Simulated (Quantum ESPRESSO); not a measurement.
# W: Eliashberg function

W in the cubic space group Im3̄m, a = 3.154 Å. Computed with PBEsol in Quantum ESPRESSO: phonons by linear response on 4 × 4 × 4 wavevectors and couplings interpolated to a 40 × 40 × 40 mesh.

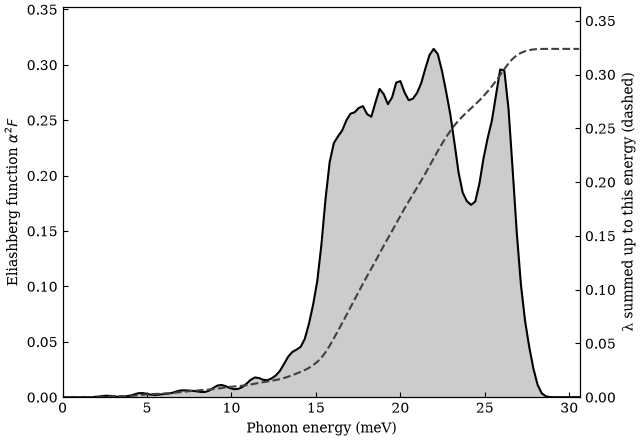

α²F counts the phonons at each energy, weighted by how strongly they scatter electrons at the Fermi level; λ is twice the integral of α²F(ω)/ω. The dashed line ends at λ = 0.32. Phonons under 19.8 meV supply half of it. The logarithmic mean of the phonon energies, weighted by the coupling, is 19.2 meV. With μ* = 0.1 for the Coulomb repulsion the Allen–Dynes formula turns these numbers into a superconducting transition near 0.2 K, an estimate that depends strongly on λ and μ*.

Spin–orbit coupling is left out; with W in the crystal it can change these values noticeably.

Wall times in the study that this comes from, which may hold more runs than are used here (PBEsol, W, 1 atom, cutoff 1006.8 eV), all on 8 MPI ranks of Arm Neoverse V2, shared host:

| program | run | k-mesh | q-mesh | fine q-mesh | dense mesh | wall time |
| --- | --- | --- | --- | --- | --- | --- |
| Quantum ESPRESSO's pw.x | SCF | 12×12×12 | – | – | – | 2.9 s |
| Quantum ESPRESSO's ph.x | phonons by linear response | 12×12×12 | 4×4×4 | – | – | 9.4 min |
| Quantum ESPRESSO's epw.x | Eliashberg function and coupling | 8×8×8 | 4×4×4 | 20×20×20 | 40×40×40 | 13 min |

Each time is that of one step. Some steps read the files of earlier runs, which need not all be listed here.

[This study's Quantum ESPRESSO runs used version 7.5.]
